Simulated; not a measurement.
NaHF2

Input file:

```
crystal:
  lattice:
    - [1.6446179532, 0.8695393768, 4.7368423944]
    - [-1.7831495266, 1.1094831004, 4.7368423944]
    - [0.1385315734, -1.9790224772, 4.7368423944]
  atoms:
    - { symbol: Na, position: [0.0, 0.0, 0.0] }
    - { symbol: H, position: [0.5, 0.5, 0.5] }
    - { symbol: F, position: [0.4168825606, 0.4168825606, 0.4168825606] }
    - { symbol: F, position: [0.5831174394, 0.5831174394, 0.5831174394] }
basis:
  ecutwfc: 520.0
kpoints:
  mp_grid: { grid: [9, 9, 9] }
hamiltonian:
  xc: pbesol
  pseudopotentials: { kind: paw }
  dispersion: d3bj
scf:
  occupations: { method: gaussian, width: 0.05 }
output:
  forces: true
  stress: true
  eigenvalues: true
  write_density: true
  write_potential: true
  elf: true
  volumetric_format: npy
```

Command:

```sh
dft run input.yaml --threads 1 --pin off --max-ram 2048MiB --backend cpu --events-out ev --progress --plain --runs-dir out
```

Below, planes, directions and counts refer to the conventional cell (a = 3.22 Å, b = 3.44 Å, c = 5.09 Å, α = 71.91°, β = 72.42°, γ = 66.14°).

Space group P-1; changed on purpose from its base cell (engineering shear strain xy -0.1400, normal strain along z +0.0367); not relaxed (largest force 0.9 eV/Å); computed pressure about −3 GPa in this cell.

Theory: DFT PBEsol+D3(BJ), scalar-relativistic, plane waves, PAW.

The density is the valence pseudo-density of a PAW calculation; it isn't the true density close to the nuclei.

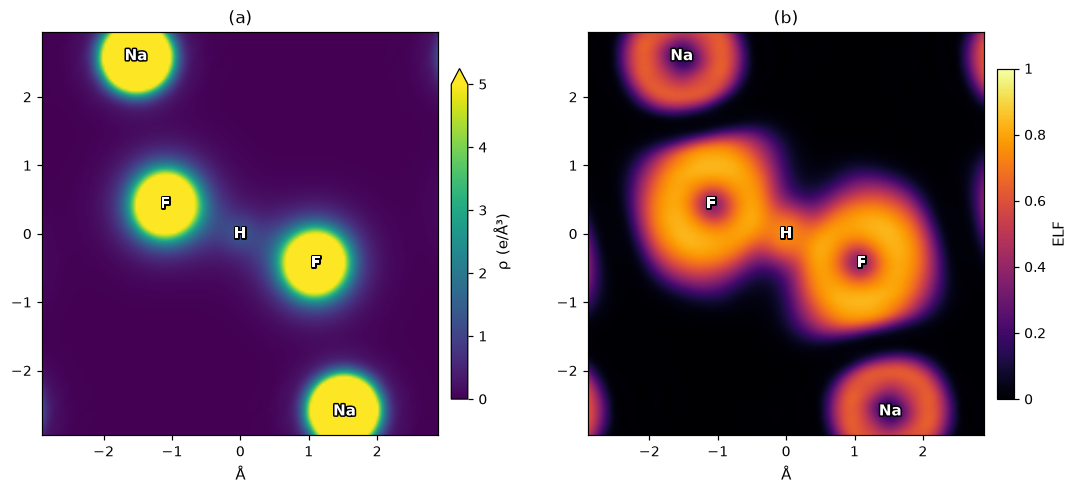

Figure 1. (a) valence pseudo-density; (b) ELF on the (11̄0) plane of the conventional cell.

**Interpret the plot.**

The section cuts through Na, H and F sites.
F–H (1.18 Å): ρ is about 2.5 e/Å³ halfway; the ELF peaks at about 0.80 between the atoms.
Na–F (2.21 Å): the density is about 0.19 e/Å³ at the midpoint; the ELF is about 0.05 at the midpoint; an ionic contact with no shared pair.
Between the atoms the lowest density in this plane is 0.004 e/Å³.
The features right at Na lie inside the PAW spheres, where the map follows smoothed inner orbitals and isn't to be read closely.

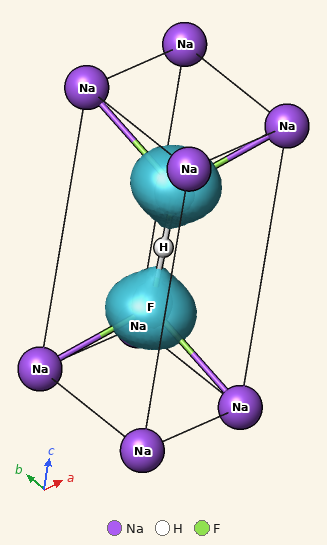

Figure 2. Isosurface of the electron localisation function at 0.75 (cyan), seen at an oblique angle. Core shells and regions of very low density are left out. Sticks mark near contacts.

**Describe the localisation domains.**

At this value the surface marks out two regions on F in which the atom's valence shell and bonds are merged, counted in one cell of 4 atoms. Regions shared between cells count once.

**Does the calculation make it a metal, or give it a gap?**

It is gapped, with a Kohn–Sham gap of 6.7 eV on the k-point mesh (the band edges may lie off the mesh, which would make the gap smaller).

Timing: the PBEsol+D3(BJ) single point behind this (4 atoms in its input) needed 41 s on one thread of Arm Neoverse N1, with a peak memory of 0.53 GiB. The host was shared with other jobs. The program was a development build.
